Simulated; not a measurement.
# CeAg (Pm-3m): following an unstable mode

Aim: this structure of CeAg (Pm-3m) is to be tested for unstable modes, and one is followed downhill.

Method: DFT PBEsol, scalar-relativistic, plane waves, PAW.

In doubt: a part-filled 4f shell, where there is one, can sit in one of many states, so energies may not be the lowest and differences between runs may mislead; derivatives with an open 4f shell can jump between states, which bears on forces and vibrations.

## 1. Starting point

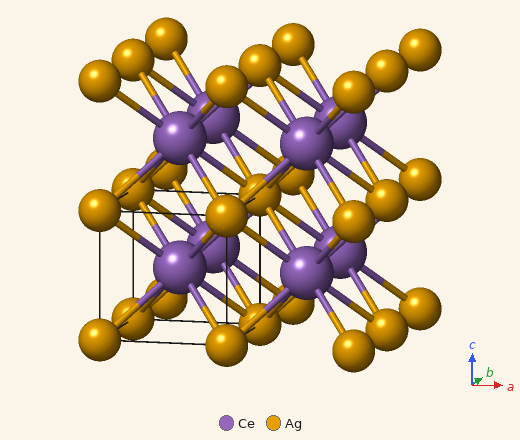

Start, viewed slightly off an axis; cerium purple, silver orange. 2×2×2 cells are drawn. Some periodic images of atoms are drawn too.

## 2. Response at finite wavevector

The cell comes from relaxations at this level that are not shown. Stability and thermal properties need the whole zone. Linear response on a 4×4×4 q mesh gives force constants as far as a supercell of that size would.

File input.yaml:

```yaml
crystal:
  lattice:
    - [3.6533761017, 0.0, 0.0]
    - [0.0, 3.6533761017, 0.0]
    - [0.0, 0.0, 3.6533761017]
  atoms:
    - { symbol: Ce, position: [0.5, 0.5, 0.5], spin: 0.93 }
    - { symbol: Ag, position: [0.0, 0.0, 0.0] }
kpoints:
  mp_grid: { grid: [12, 12, 12] }
hamiltonian:
  xc: pbesol
scf:
  occupations: { method: gaussian, width: 0.15 }
output:
  eigenvalues: true
  populations: true
magnetization:
  spin_polarized: true
phonons:
  method: dfpt
  qmesh: [4, 4, 4]
  temperatures: { t_max: 1000, t_step: 50 }
  qpath:
    path:
      - [[0.0, 0.0, 0.0], [0.0, 0.5, 0.0], [0.5, 0.5, 0.0], [0.0, 0.0, 0.0], [0.5, 0.5, 0.5], [0.0, 0.5, 0.0]]
      - [[0.5, 0.5, 0.5], [0.5, 0.5, 0.0]]
    npoints: 10
```

Run with:

```console
> dft run input.yaml --threads 8 --pin off --max-ram 14336MiB --backend cpu --events-out ev --progress --plain --runs-dir out
```

Numbers of over 12 decimals in the logs are rounded to 6 here.

What it wrote:

```text
Warning: where an SCF of this run starts from atoms to list the orders of its open shells, Ce (site 0, from 0) starts with 0.97 μB on its 4f shell, in the place of the 0.93 μB that the deck gives it: an open f shell starts with all that it can hold by Hund's first rule. To start from spheres of the given moment, type scf.initial_density.shell_occupations: []
Ce: projections on atomic orbitals take those of the free atom [Kr 4d10] 4f1 5s2 5p6 5d1 6s2, of charge +0.00 (hamiltonian.pseudopotentials.projection_atoms); the dataset's partial waves leave at most 1.4e-5 of an orbital's norm unspanned inside its sphere
band count auto-derived: 26 (N_el = 31.0; filled up to band 16; 20 by the electrons, moments and atoms)
Engine: dft, aarch64-unknown-linux-gnu
Pseudopotentials: kind: paw
Pseudopotential: Ce, paw, valence charge 12, recommended cutoff 420 eV (normal), Ce.paw
Pseudopotential: Ag, paw, valence charge 19, recommended cutoff 420 eV (normal), Ag.paw
Functional definition: PBEsol
  exchange = pbesol_x
  correlation = pbesol_c
Crystal: 2 atoms, lattice volume = 48.762 Å³
Basis set: ecut = 420 eV, 949 PW (Γ), exchange–correlation on 50×50×50 points (8 copies of the dense FFT grid, shifted against one another)
Bands: 26, of which v1, the nominal top of the filled ones, is band 16 counted from 1 (15 counted from 0)
Symmetry: 48 space group operations
Space group: Pm-3m (ITA 221), of the structure as read, at distance tolerance 3.7e-5 Å
Magnetic group: BNS 221.92 (UNI 1594), of the structure as read, at distance tolerance 3.7e-5 Å
k-points: 84 of 1728
Non-local potential: Ce, projectors of the file, l = 0: 3, l = 1: 2, l = 2: 2, l = 3: 3
Non-local potential: Ag, projectors of the file, l = 0: 3, l = 1: 2, l = 2: 2, l = 3: 1
PAW form: soft (Blöchl's): semilocal exchange-correlation on the pseudo side does not see the compensation charge
PAW frozen core: Ce, regenerated for the run's functional, and the local potential with it (the file was generated under x = pbe(κ = 0.804, μ = 0.219515), c = pbe(β = 0.066725))
PAW frozen core: Ag, regenerated for the run's functional, and the local potential with it (the file was generated under x = pbe(κ = 0.804, μ = 0.219515), c = pbe(β = 0.066725))
PAW one-centre angular grid: Ce, 590 points (default); XC on 64 Gauss nodes
PAW one-centre angular grid: Ag, 590 points (default); XC on 64 Gauss nodes
Initial density: superposition of atomic densities (chi_scale 0.1, normalization cell, long waves kept (reshape's long-wave potential 0.00 eV rms))
Starting moments: Σ|m| = 0.93 μB on 1 of 2 sites
Initial wavefunctions: pseudopotential atomic-orbital guess
Functional: x = pbesol(κ = 0.804, μ = 0.123457), c = pbesol(β = 0.046)
SCF 1 converged in 13 iterations: F = -14007.059772 eV  dr2 = 1.06e-8
  greatest PAW one-centre occupation: 1.001 electrons in one spin orbital (limit 2), on the Ag atom at site 1 (counted from 0), in its partial waves of l = 0
a single point of the input's cell can leave the moments in the input for a lower state (scf.lower_state_search): this run first made a single point of its cell. This run's own SCFs start from the density of the state that the single point found, with the moments in the input. The single point stayed on the moments in the input.
Initial density: read from a saved state, or passed on in memory by an earlier SCF of this step, an earlier step, the calling program or the single point that the run made first
Stability of the state it starts from, as read at its close in the collinear treatment: not read negative (Ritz values of 1 − χ₀K, real part plus size of imaginary part, from 0.57 to 0.63, by its mixing steps under the symmetry group of the SCF that read it); its run was given moments
Starting moments: Σ|m| = 0.93 μB on 1 of 2 sites; this step starts from the density that it was given
iter 1 solved again at ethr=5.33e-10 eV; its pass at ethr=3.10e-3 eV (dr2=1.65e-7 eV) is discarded
SCF iter   1: F=—  HF=-14007.059772 eV  |F-HF|=—  |Δ(HF+E_count)|=         —  Δρ=4.82e-7 (↑3.86e-7 ↓4.82e-7)  dr2=2.13e-10  dr2_m=2.77e-11  M=1.012 μB ∫|m|=1.016 μB  β_m=0.65  ethr=5.33e-10  ⟨swp⟩=5.2  Hψ=35795  notcnv=0
preconditioner: auto → Kerker (q_TF=auto, 2.530 Å⁻¹)  [metal: Δε(μ)=0.001 eV  Ē_g=9.146 eV  σ=0.150 eV  W_gap=0.01  n_scr=18 (ndim 8)  ℏωp=24.4 eV  f_vac=0.004  D(μ)=7.96/eV (n_scr^D=122)]
spin=Collinear: Kerker preconditioning applied to the charge; magnetization (m = ρ↑ − ρ↓) channel mixes plain (no charge-response kernel on spin).
SCF iter   2: F=—  HF=-14007.059772 eV  |F-HF|=—  |Δ(HF+E_count)|=   1.48e-7  Δρ=1.68e-7 (↑1.68e-7 ↓1.56e-7)  dr2=5.10e-11  dr2_m=1.85e-12  M=1.012 μB ∫|m|=1.016 μB  β_m=0.51  ethr=1.00e-12  ⟨swp⟩=2.7  Hψ=7519  notcnv=0
SCF iter   3: F=—  HF=-14007.059772 eV  |F-HF|=—  |Δ(HF+E_count)|=  1.09e-11  Δρ=1.38e-7 (↑1.38e-7 ↓9.14e-8)  dr2=2.20e-11  dr2_m=1.33e-12  M=1.012 μB ∫|m|=1.016 μB  β_m=0.75  ethr=1.00e-12  ⟨swp⟩=1.0  Hψ=4368  notcnv=0
SCF iter   4: F=—  HF=-14007.059772 eV  |F-HF|=—  |Δ(HF+E_count)|=  2.36e-11  Δρ=5.01e-8 (↑5.01e-8 ↓3.28e-8)  dr2=2.50e-12  dr2_m=1.61e-13  M=1.012 μB ∫|m|=1.016 μB  β_m=0.82  ethr=1.00e-12  ⟨swp⟩=1.1  Hψ=4394  notcnv=0
SCF iter   5: F=-14007.059772 eV  HF=-14007.059772 eV  |F-HF|=5.46e-12  |Δ(HF+E_count)|=  5.46e-12  Δρ=1.01e-7 (↑1.01e-7 ↓1.32e-8)  dr2=5.89e-12  dr2_m=9.60e-13  M=1.012 μB ∫|m|=1.016 μB  ethr=1.00e-12  ⟨swp⟩=4.4  Hψ=17186  notcnv=0
SCF 2 converged in 5 iterations: F = -14007.059772 eV  dr2 = 5.89e-12
iter 1 solved again at ethr=1.72e-9 eV; its pass at ethr=3.10e-3 eV (dr2=5.34e-7 eV) is discarded
SCF iter   1: F=—  HF=-14007.059772 eV  |F-HF|=—  |Δ(HF+E_count)|=         —  Δρ=3.42e-7 (↑3.42e-7 ↓8.69e-8)  dr2=8.99e-11  dr2_m=7.42e-12  M=1.012 μB ∫|m|=1.016 μB  β_m=0.30  ethr=1.72e-9  ⟨swp⟩=4.8  Hψ=33965  notcnv=0
spin=Collinear: Kerker preconditioning applied to the charge; magnetization (m = ρ↑ − ρ↓) channel mixes plain (no charge-response kernel on spin).
SCF iter   2: F=—  HF=-14007.059772 eV  |F-HF|=—  |Δ(HF+E_count)|=   1.57e-7  Δρ=7.63e-7 (↑7.63e-7 ↓8.00e-8)  dr2=3.28e-10  dr2_m=5.68e-11  M=1.012 μB ∫|m|=1.016 μB  β_m=0.30  ethr=1.00e-12  ⟨swp⟩=3.0  Hψ=8405  notcnv=0
SCF iter   3: F=—  HF=-14007.059772 eV  |F-HF|=—  |Δ(HF+E_count)|=  1.82e-11  Δρ=2.31e-7 (↑2.31e-7 ↓3.01e-8)  dr2=3.14e-11  dr2_m=4.89e-12  M=1.012 μB ∫|m|=1.016 μB  β_m=0.65  ethr=1.00e-12  ⟨swp⟩=1.0  Hψ=4368  notcnv=0
SCF iter   4: F=-14007.059772 eV  HF=-14007.059772 eV  |F-HF|=0.00e0  |Δ(HF+E_count)|=    0.00e0  Δρ=3.21e-8 (↑3.21e-8 ↓1.00e-8)  dr2=8.69e-13  dr2_m=6.21e-14  M=1.012 μB ∫|m|=1.016 μB  ethr=1.00e-12  ⟨swp⟩=2.2  Hψ=10407  notcnv=0
SCF 3 converged in 4 iterations: F = -14007.059772 eV  dr2 = 8.69e-13
phonons: the bands overlap, so this run is a metal and interpolates without the dipole-dipole term. If the crystal is really an insulator or semiconductor, its LO-TO splitting is missing
NSCF: frozen V_eff on 84 k-points
NSCF: frozen V_eff on 196 k-points
DFPT response loops at q = (0, 0, 0) (fractional): preconditioner auto → Kerker (q_TF=auto, 2.530 Å⁻¹) (partly filled bands, converged f_vac=0.004); β = 1.00, the filter's whole step (`scf.mixing.beta` (0.30) is not read by the response loops under this deck's `scf.mixing.preconditioner`; to damp them name `kerker` or `kerker_dos`, under which they read `scf.mixing.beta`, and type it under 1.00, their step now; both keys bind the ground state too); Broyden in place of MSR1
NSCF: frozen V_eff on 1176 k-points
DFPT response loops at q = (0, 0, 0.25) (fractional): mixed as the last ones told, above
NSCF: frozen V_eff on 686 k-points
DFPT response loops at q = (0, 0, -0.5) (fractional): mixed as the last ones told, above
NSCF: frozen V_eff on 2016 k-points
DFPT response loops at q = (0, 0.25, 0.25) (fractional): mixed as the last ones told, above
NSCF: frozen V_eff on 1176 k-points
DFPT response loops at q = (0, 0.25, -0.5) (fractional): mixed as the last ones told, above
NSCF: frozen V_eff on 686 k-points
DFPT response loops at q = (0, -0.5, -0.5) (fractional): mixed as the last ones told, above
NSCF: frozen V_eff on 1872 k-points
DFPT response loops at q = (0.25, 0.25, 0.25) (fractional): mixed as the last ones told, above
NSCF: frozen V_eff on 2016 k-points
DFPT response loops at q = (0.25, 0.25, -0.5) (fractional): mixed as the last ones told, above
NSCF: frozen V_eff on 1176 k-points
DFPT response loops at q = (0.25, -0.5, -0.5) (fractional): mixed as the last ones told, above
NSCF: frozen V_eff on 392 k-points
DFPT response loops at q = (-0.5, -0.5, -0.5) (fractional): mixed as the last ones told, above
SCF converged after 5 iterations
Magnetization: 1.0125 μB (16.0062 up, 14.9938 down)
Absolute magnetization: 1.0185 μB (∫|ρ↑−ρ↓|, with the PAW one-centre terms)
Spin contamination: 0.0092 ħ² per cell (⟨S²⟩ above its minimum at these occupations)
Per-site moments (μB) at R_I (Å): [(0.844463, 1.305116), (0.015633, 1.305116)]
Free energy (F): -14007.059772 eV
Harris-Foulkes:  -14007.059772 eV  (|F-HF|=5.46e-12)
Internal energy: -14006.970206 eV  (E = F + TS)
E sigma→0 (E₀):  -14007.014989 eV
Entropy (-TS):   -0.089566 eV (-44.783 meV/atom)
Fermi energy:    14.934098 eV
--- Per-component energies (eV) ---
  E_band       = -289.116262
  E_kinetic    = 896.533982
  E_local      = -3178.359939  (includes V_loc(G=0)·N_el)
  E_nonlocal   = 44.224956
  E_hartree    = 1403.063457
  E_xc         = -404.803957
  E_vxc        = -480.763946  (∫ρ·V_xc dr)
  E_paw        = -9223.782196  (= ΣΔE_a)
  E_vpaw       = -376.878513  (= ΣTr[D̂ρ^β])
  E_aug_tail   = 0.000282  (compensation charges beyond the density's cutoff)
  E_ewald      = -3544.395826
  E_core_change = 0.549035  (= ΣΔE_core)
  E_smearing   = -0.089566  (= −TS)
  E_closure    = -0.000000  (closes the sum)
  Σ components = -14007.059772   (vs F -14007.059772, Δ=0.00e0)
--- Band table (eV; the first three rows and the last of 168) ---
  k-point 0 ↑: bands = [... 12 lower, 10.1317, 10.1317, 15.0233, 15.0233, 15.1090, 15.1090, 15.1090, 15.1105, ... 6 higher]
  k-point 1 ↑: bands = [... 12 lower, 10.1291, 10.1354, 14.9863, 15.0090, 15.1162, 15.1162, 15.1197, 15.1199, ... 6 higher]
  k-point 2 ↑: bands = [... 12 lower, 10.1230, 10.1456, 14.8990, 14.9867, 15.1297, 15.1384, 15.1384, 15.1458, ... 6 higher]
  k-point 83 ↓: bands = [... 12 lower, 10.6113, 13.1370, 13.1370, 13.1370, 14.6502, 15.6657, 15.6657, 15.6657, ... 6 higher]
--- Phonons (Γ-DFPT): 2 representative perturbations + reference (Σ response iterations 6) ---
  ASR residual: 1.186e-4 → 0.000e0 eV/Å²; symmetrization residual: 1.232e-5 eV/Å²
  ASR residual per site (eV/Å²): 6.99e-5 1.19e-4
  Γ frequencies (cm⁻¹): 0.00 0.00 0.00 110.19 110.19 110.19
--- Phonons (arbitrary-q DFPT): 10 irreducible q on the 4×4×4 mesh ---
  q = [0.0000, 0.0000, 0.0000] (star 1, of the zone-centre solve; hermiticity 9.06e-6, symmetrization 1.02e-11): -0.00 -0.00 0.00 110.19 110.19 110.19
  q = [0.0000, 0.0000, 0.2500] (star 6, 4 solved perturbations in 1848 linear systems a pass and spin channel, the states on 588 of 1728 k-point pairs; hermiticity 7.78e-6, symmetrization 2.80e-12): 39.15 39.15 53.07 98.60 103.09 103.09
  q = [0.0000, 0.0000, -0.5000] (star 3, 4 solved perturbations in 1078 linear systems a pass and spin channel, the states on 343 of 1728 k-point pairs; hermiticity 2.05e-13, symmetrization 5.13e-13): 70.11 70.11 75.39 84.62 84.62 93.37
  q = [0.0000, 0.2500, 0.2500] (star 12, 4 solved perturbations in 3108 linear systems a pass and spin channel, the states on 1008 of 1728 k-point pairs; hermiticity 1.09e-5, symmetrization 2.12e-12): -29.32 52.07 65.19 88.38 96.58 112.16
  q = [0.0000, 0.2500, -0.5000] (star 12, 6 solved perturbations on 588 of 1728 k-point pairs; hermiticity 1.22e-5, symmetrization 1.78e-13): -33.37 33.50 67.63 84.31 105.62 112.47
  q = [0.0000, -0.5000, -0.5000] (star 3, 4 solved perturbations in 1078 linear systems a pass and spin channel, the states on 343 of 1728 k-point pairs; hermiticity 1.69e-5, symmetrization 1.90e-13): -51.10 -51.10 66.58 83.39 117.19 117.19
  q = [0.2500, 0.2500, 0.2500] (star 8, 2 solved perturbations on 936 of 1728 k-point pairs; hermiticity 8.23e-6, symmetrization 7.78e-12): 29.80 29.80 40.79 99.98 103.55 103.55
  q = [0.2500, 0.2500, -0.5000] (star 12, 4 solved perturbations in 3108 linear systems a pass and spin channel, the states on 1008 of 1728 k-point pairs; hermiticity 8.21e-6, symmetrization 2.99e-12): -25.21 34.30 66.85 82.44 103.20 110.86
  q = [0.2500, -0.5000, -0.5000] (star 6, 4 solved perturbations in 1848 linear systems a pass and spin channel, the states on 588 of 1728 k-point pairs; hermiticity 1.85e-5, symmetrization 3.42e-13): 14.55 14.55 61.06 82.22 109.27 109.27
  q = [-0.5000, -0.5000, -0.5000] (star 1, 2 solved perturbations on 196 of 1728 k-point pairs; hermiticity 1.48e-13, symmetrization 7.58e-12): 73.98 73.98 73.98 89.29 89.29 89.29
  sum rule: each row above includes the acoustic sum rule's correction from the zone centre's row sums; it moved no ω² by more than (0.55 cm⁻¹)²
  mesh force constants: q→R imaginary residual 4.91e-18; ASR residual 1.186e-4 → 0.000e0 eV/Å²; symmetrization residual 1.332e-15 eV/Å²
  interpolated dispersion: 62 rows × 6 modes
  density of states and harmonic sums: on the 20×20×20 q-mesh, interpolated from the force constants of a 4×4×4 supercell (no non-analytic term)
  largest difference from the sums on the solved wave vectors: F 1.32e-2 eV, S 1.94e-5 and C_V 6.20e-6 eV/K
  zero-point energy: 0.025217 eV/cell   skipped modes (ω ≤ 0): 207, of them read as no rigid motion or as one in doubt: 204 (7.748e-1 modes/cell left out, lowest -51.10 cm⁻¹)   left out of the sums: 1.29e-1 of the cell's modes: C_V's classical limit lies that fraction below 3 k_B per atom; for a crystal, a wire or a layer, F and S can be off by more, and a phonons.interpolated_qmesh denser along its periods is the remedy for the sampling
--- Löwdin populations: 2 sites ---
  site symbol       q [e]    m [muB]
     0     Ce     12.3417     1.0080
     1     Ag     18.5362    -0.0053
  spilling = 0.003937 (of n_electrons = 31.000000)
```

Wall time 9.2 min (8 threads of Arm Neoverse V2, shared host); peak memory 5.6 GiB.

In the SCF lines HF is the Harris–Foulkes energy and dr2 the Hartree energy of the density residual, in eV; the loop may stop once dr2 is under the threshold and the program's other checks hold. Hψ counts applications of the Hamiltonian.

Numbers from this step:

```
magnetization                                           : 1.012 μB
absolute magnetization                                  : 1.018 μB
site moments                                            : 0.8445, 0.01563 μB
volume per atom                                         : 24.38 Å³
gap on the k-mesh                                       : 0 eV
sum-rule residual before enforcement                    : 1.19e-4 eV/Å²
lowest frequency on the path                            : -51.10 cm⁻¹
point group                                             : m-3m
highest frequency on the path or at a solved wavevector : 117.2 cm⁻¹
highest optical mode at the zone centre (no LO-TO term) : 110.2 cm⁻¹
lowest optical zone-centre mode                         : 110.2 cm⁻¹
lowest mode on the q mesh (acoustic modes at Γ apart)   : -51.1 cm⁻¹
```

Frequencies (cm⁻¹) solved at each irreducible wavevector; negative means imaginary. Frequencies by wavevector, by row:

```
q in reciprocal lattice units  star  mode 1  mode 2  mode 3  mode 4  mode 5  mode 6
                        0 0 0     1       0       0       0   110.2   110.2   110.2
                     0 0 0.25     6    39.1    39.1    53.1    98.6   103.1   103.1
                     0 0 -0.5     3    70.1    70.1    75.4    84.6    84.6    93.4
                  0 0.25 0.25    12   -29.3    52.1    65.2    88.4    96.6   112.2
                  0 0.25 -0.5    12   -33.4    33.5    67.6    84.3   105.6   112.5
                  0 -0.5 -0.5     3   -51.1   -51.1    66.6    83.4   117.2   117.2
               0.25 0.25 0.25     8    29.8    29.8    40.8     100   103.5   103.5
               0.25 0.25 -0.5    12   -25.2    34.3    66.8    82.4   103.2   110.9
               0.25 -0.5 -0.5     6    14.6    14.6    61.1    82.2   109.3   109.3
               -0.5 -0.5 -0.5     1      74      74      74    89.3    89.3    89.3
```

Interpolated from a 4×4×4 q mesh. The phonon branches at the labelled points (cm⁻¹):

```
    point  branch 1  branch 2  branch 3  branch 4  branch 5  branch 6
        Γ         0         0         0       110       110       110
        X        70        70        75        85        85        93
        M       -51       -51        67        83       117       117
        Γ         0         0         0       110       110       110
        R        74        74        74        89        89        89
        X        70        70        75        85        85        93
jump to R        74        74        74        89        89        89
        M       -51       -51        67        83       117       117
```

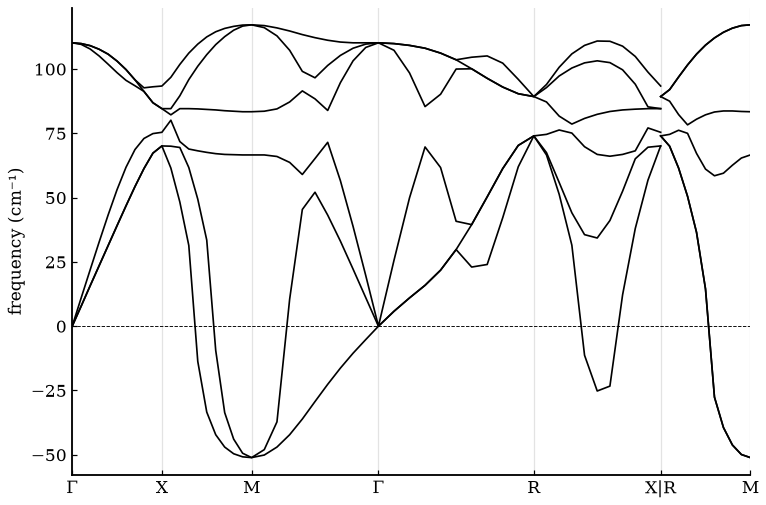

Phonon branches along the path.

Symmetry leaves 10 wavevectors to solve. The lowest mode among them, the acoustic zeros apart, lies at q = (0, -0.5, -0.5) and is imaginary, 51.1i cm⁻¹, so the energy falls along it.

## 3. The mode frozen in, largest atomic shift 0 Å

The mode followed lies at q = (0, -0.5, -0.5) with frequency 51.1i cm⁻¹ and is 2-fold degenerate, the softest among the wavevectors solved. At small amplitude the distorted cell has space group no. 10 by a symmetry search on the positions. The undistorted cell that holds it gives the zero of energy on the same k mesh.

System of this step: CeAg. Symmetry: Pm-3m, No. 221, cubic system. Conventional cell: a = 3.653 Å, b = 3.653 Å, c = 3.653 Å, α = 90.00°, β = 90.00°, γ = 90.00°. Nearest to Ce lie 8 Ag at 3.16 Å. Ag has 8 Ce at 3.16 Å nearest. Farther neighbours are not listed.

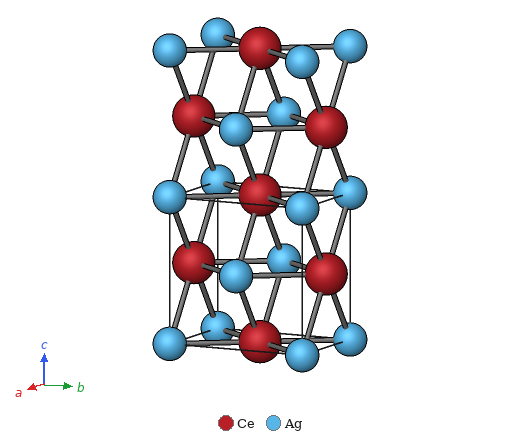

The cell of this step (cerium red, silver blue). 1×1×2 cells are drawn. Some periodic images of atoms are drawn too.

File input.yaml:

```yaml
crystal:
  lattice:
    - [-3.6533761017, 0.0, 0.0]
    - [0.0, -3.6533761017, -3.6533761017]
    - [0.0, -3.6533761017, 3.6533761017]
  atoms:
    - { symbol: Ce, position: [0.5, 0.0, 0.5], spin: 0.93 }
    - { symbol: Ce, position: [0.5, 0.5, 0.0], spin: 0.93 }
    - { symbol: Ag, position: [0.0, 1.0, 0.0] }
    - { symbol: Ag, position: [0.0, 0.5, 0.5] }
kpoints:
  mp_grid: { grid: [12, 8, 8] }
hamiltonian:
  xc: pbesol
scf:
  occupations: { method: gaussian, width: 0.15 }
output:
  forces: true
  stress: true
  eigenvalues: true
  populations: true
magnetization:
  spin_polarized: true
```

What it wrote:

```text
[...]
Crystal: 4 atoms, lattice volume = 97.524 Å³
Basis set: ecut = 420 eV, 1901 PW (Γ), exchange–correlation on 50×72×72 points (8 copies of the dense FFT grid, shifted against one another)
Bands: 50, of which v1, the nominal top of the filled ones, is band 31 counted from 1 (30 counted from 0)
Symmetry: 32 space group operations
[...]
k-point 104 ↓: bands = [... 27 lower, 12.3297, 15.2249, 15.2249, 15.2253, 15.2253, 15.5505, 15.5505, 15.6584, ... 15 higher]
--- Löwdin populations: 4 sites ---
  site symbol       q [e]    m [muB]
     0     Ce     12.3420     1.0051
     1     Ce     12.3420     1.0051
     2     Ag     18.5358    -0.0049
     3     Ag     18.5358    -0.0049
  spilling = 0.003939 (of n_electrons = 62.000000)
[key lines of the parts left out:]
SCF converged after 16 iterations
Magnetization: 2.0197 μB (32.0099 up, 29.9901 down)
Free energy (F): -28014.118863 eV
Fermi energy:    14.933963 eV
P = ⅓ Tr σ = -0.0172 GPa (-0.172 kbar)
```

Run time: 16 s. Hardware: 8 threads; peak memory 1.1 GiB; 1.8 min of CPU time.

This step gave:

| Item | Value |
| --- | --- |
| magnetization | 2.020 μB |
| absolute magnetization | 2.032 μB |
| site moments | 0.8423, 0.8423, 0.01556, 0.01556 μB |
| pressure | -0.01718 GPa |
| energy from the undistorted cell | 0 meV/atom |

The cell carries a net spin moment of 2.02 μB and an absolute one of 2.03 μB.

(Continued in part 2 of 3.)

[Logs are printed without paths, hosts, clocks, repeated set-up lines and the standing remarks that a program may print on its own settings, such as how far it seeks lower states.]

[Hosts, paths, dates, database ids (printed as entryN), source tags and the programs' standing remarks are cut or masked in the printed files.]
